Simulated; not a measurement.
Single-point calculation, with input and output: NaLi₃

- system: NaLi₃ (I4/mmm, 4 atoms in the cell)
- method: DFT PBEsol, scalar-relativistic, plane waves, PAW, no spin polarisation

The structure derives from a Materials Project entry. Figures and captions count atoms from 1; the log counts them from 0 in places.

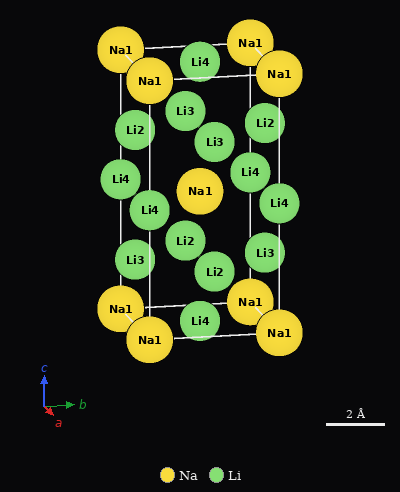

**Figure 1.** The structure (spheres-only view of the cell 2 times as large as that of the calculation, set on its symmetry axes, seen slightly off an axis; atoms are numbered from 1 in the order of the input).

### Input
```yaml
crystal:
  lattice:
    - [-2.31583262, 2.31583262, 4.6481579]
    - [2.31583262, -2.31583262, 4.6481579]
    - [2.31583262, 2.31583262, -4.6481579]
  atoms:
    - { symbol: Na, position: [0.0, 0.0, 0.0] }
    - { symbol: Li, position: [0.75, 0.25, 0.5] }
    - { symbol: Li, position: [0.25, 0.75, 0.5] }
    - { symbol: Li, position: [0.5, 0.5, 0.0] }
basis:
  ecutwfc: 420
  fft_grid_basis: typed
kpoints:
  mp_grid: { grid: [10, 10, 10] }
hamiltonian:
  xc: pbesol
scf:
  occupations: { method: gaussian, width: 0.05 }
  n_extra_bands: 6
output:
  forces: true
  stress: false
  eigenvalues: true
  bader: false
  write_density: false
  volumetric_format: npy
  band_densities:
    - { e_range: [-0.25, 0.25] }
    - { e_range: [-1.2, 0.0] }
    - { e_range: [0.0, 1.2] }
    - { e_range: [-3.52, -2.33] }
    - { e_range: [-2.33, -1.17] }
    - { e_range: [-24.28, -24.21] }
  dos:
    e_range: [-30, 8]
    de: 0.02
    method: { smearing: { sigma: 0.03, scheme: gaussian } }
    projected: { site_lists: { Li: [Li], Na: [Na] } }
checkpoint:
  read: start.run
  write: ck
  compress: false
  write_wavefunctions: false
  write_every: 100000
```

Run on 2 threads of Arm Neoverse V1, 24 GiB of memory available, shared host.

Launched with:
```bash
dft run input.yaml --threads 2 --pin off --max-ram 5120MiB --backend cpu --events-out ev --progress --plain --runs-dir out
```

### The program's output
```
scf.n_extra_bands = 6 over 9 filled bands (N_el = 18.0): the run solves 15 bands
Engine: dft, aarch64-unknown-linux-gnu
Pseudopotentials: kind: paw
Pseudopotential: Na, paw, valence charge 9, recommended cutoff 420 eV (normal), Na.paw
Pseudopotential: Li, paw, valence charge 3, recommended cutoff 420 eV (normal), Li.paw
Functional definition: PBEsol
  exchange = pbesol_x
  correlation = pbesol_c
Crystal: 4 atoms, lattice volume = 99.714 Å³
Basis set: ecut = 420 eV, 1975 PW (Γ), exchange–correlation on 80×80×80 points (8 copies of the dense FFT grid, shifted against one another)
Bands: 15, of which v1, the nominal top of the filled ones, is band 9 counted from 1 (8 counted from 0)
Symmetry: 16 space group operations
Space group: I4/mmm (ITA 139), of the structure as read, at distance tolerance 4.6e-5 Å
k-points: 102 of 1000
Non-local potential: Na, projectors of the file, l = 0: 3, l = 1: 2, l = 2: 1
Non-local potential: Li, projectors of the file, l = 0: 3, l = 1: 2, l = 2: 1
PAW form: soft (Blöchl's): semilocal exchange-correlation on the pseudo side does not see the compensation charge
PAW frozen core: Na, regenerated for the run's functional, and the local potential with it (the file was generated under x = pbe(κ = 0.804, μ = 0.2195149727645171), c = pbe(β = 0.06672455060314922))
PAW one-centre angular grid: Na, 110 points (default); XC on 64 Gauss nodes
PAW one-centre angular grid: Li, 110 points (default); XC on 64 Gauss nodes
Initial density: read from a saved state, or passed on in memory by an earlier SCF of this step, an earlier step, the calling program or the single point that the run made first
Stability of the state it starts from, as read at its close in the unpolarized treatment: not read negative (Ritz values of 1 − χ₀K, real part plus size of imaginary part, from 1.0 to 1.3, by its mixing steps under the symmetry group of the SCF that read it)
Initial wavefunctions: pseudopotential atomic-orbital guess
Functional: x = pbesol(κ = 0.804, μ = 0.12345679012345678), c = pbesol(β = 0.046)
iter 1 solved again at ethr=1.93e-8 eV; its pass at ethr=3.10e-3 eV (dr2=3.47e-6 eV) is discarded
SCF iter   1: F=—  HF=-2084.698006 eV  |F-HF|=—  |Δ(HF+E_count)|=         —  Δρ=6.77e-6  dr2=3.70e-8  ethr=1.93e-8  ⟨swp⟩=3.0  Hψ=11571  notcnv=0
preconditioner: auto → Kerker (q_TF=auto, 2.051 Å⁻¹)  [metal: Δε(μ)=0.016 eV  Ē_g=4.594 eV  σ=0.050 eV  W_gap=0.17  n_scr=14 (ndim 8)  ℏωp=7.4 eV  f_vac=0.000  D(μ)=1.08/eV (n_scr^D=2)]
SCF iter   2: F=-2084.698006 eV  HF=-2084.698006 eV  |F-HF|=3.28e-9  |Δ(HF+E_count)|=   1.26e-8  Δρ=2.62e-6  dr2=1.11e-8  ethr=2.06e-10  ⟨swp⟩=5.8  Hψ=6002  notcnv=0
SCF 1 converged in 2 iterations: F = -2084.698006 eV  dr2 = 1.11e-8
  greatest PAW one-centre occupation: 0.999 electrons in one spin orbital (limit 2), on the Li atom at site 3 (counted from 0), in its partial waves of l = 0
SCF converged after 2 iterations
Free energy (F): -2084.698006 eV
Harris-Foulkes:  -2084.698006 eV  (|F-HF|=3.28e-9)
Internal energy: -2084.696655 eV  (E = F + TS)
E sigma→0 (E₀):  -2084.697330 eV
Entropy (-TS):   -0.001351 eV (-0.338 meV/atom)
Fermi energy:    1.246661 eV
--- Per-component energies (eV) ---
  E_band       = -511.033975
  E_kinetic    = 182.835854
  E_local      = -1914.223601  (includes V_loc(G=0)·N_el)
  E_nonlocal   = 16.295652
  E_hartree    = 682.236127
  E_xc         = -66.981010
  E_vxc        = -86.634248  (∫ρ·V_xc dr)
  E_paw        = -312.147651  (= ΣΔE_a)
  E_vpaw       = -73.777455  (= ΣTr[D̂ρ^β])
  E_aug_tail   = 0.000059  (compensation charges beyond the density's cutoff)
  E_ewald      = -672.766779
  E_core_change = 0.054694  (= ΣΔE_core)
  E_smearing   = -0.001351  (= −TS)
  E_closure    = 0.000000  (closes the sum)
  Σ components = -2084.698006   (vs F -2084.698006, Δ=0.00e0)
--- Forces (eV/Å), atoms counted from 1 ---
  atom   1  Na     0.00000000     0.00000000    -0.00000000
  atom   2  Li     0.00000000    -0.00000000     0.00000000
  atom   3  Li     0.00000000     0.00000000     0.00000000
  atom   4  Li    -0.00000000     0.00000000     0.00000000
  max |Σ_I F_I| component: 1.08e-19 eV/Å
--- Band table (eV; the first three rows and the last of 102) ---
  k-point 0: bands = ["-50.9090", "-45.1300", "-45.1229", "-45.1191", "-23.0022", "-23.0022", "-22.9970", "-2.2489", "2.7238", "4.0987", "4.0987", "4.7394", "4.8140", "4.8140", "4.9459"]
  k-point 1: bands = ["-50.9090", "-45.1296", "-45.1232", "-45.1192", "-23.0024", "-23.0024", "-22.9970", "-2.1299", "2.7952", "3.5047", "3.5917", "3.9914", "4.5538", "4.9916", "6.2128"]
  k-point 2: bands = ["-50.9089", "-45.1286", "-45.1238", "-45.1194", "-23.0029", "-23.0029", "-22.9970", "-1.7737", "2.4469", "2.6684", "3.3920", "3.7501", "4.0348", "4.7347", "6.5126"]
  k-point 101: bands = ["-50.9090", "-45.1284", "-45.1229", "-45.1206", "-23.0023", "-23.0023", "-22.9973", "-0.8843", "-0.6721", "2.7939", "2.7939", "4.8373", "5.1636", "8.3199", "8.6890"]
--- Band densities, each state counted as filled ---
  window                                       electrons  max residual (eV)  cut levels
  e_range: [-0.25, 0.25]                        0.884000             2.2e-4           0
  e_range: [-1.2, 0]                            1.964000             2.3e-6           0
  e_range: [0, 1.2]                             2.320000             2.2e-4           0
  e_range: [-3.52, -2.33]                       0.762000             2.3e-6           0
  e_range: [-2.33, -1.17]                       1.320000             1.9e-6           0
  e_range: [-24.28, -24.21]                     6.000000             7.8e-7           0
```

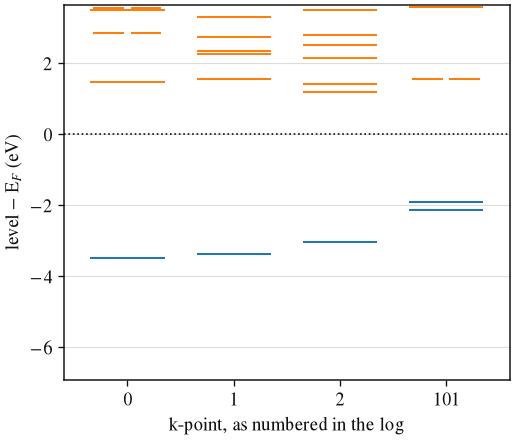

**Figure 2.** Kohn–Sham levels near the Fermi level (dotted) at the few k-points that the log prints; levels within 0.02 eV of each other stand side by side. The system is metallic on the full mesh.

### Results in brief

- outcome: converged
- space group (tolerance 0.01 Å): I4/mmm (139)
- electrons treated: 18
- free energy: −2084.6980 eV
- Fermi energy: 1.247 eV
- gap on the k-point mesh: none (metallic)
- largest force (length of the vector): under 0.001 eV/Å
- wall time: 3.8 s (CPU time 7.3 s)
- peak memory: 0.43 GiB
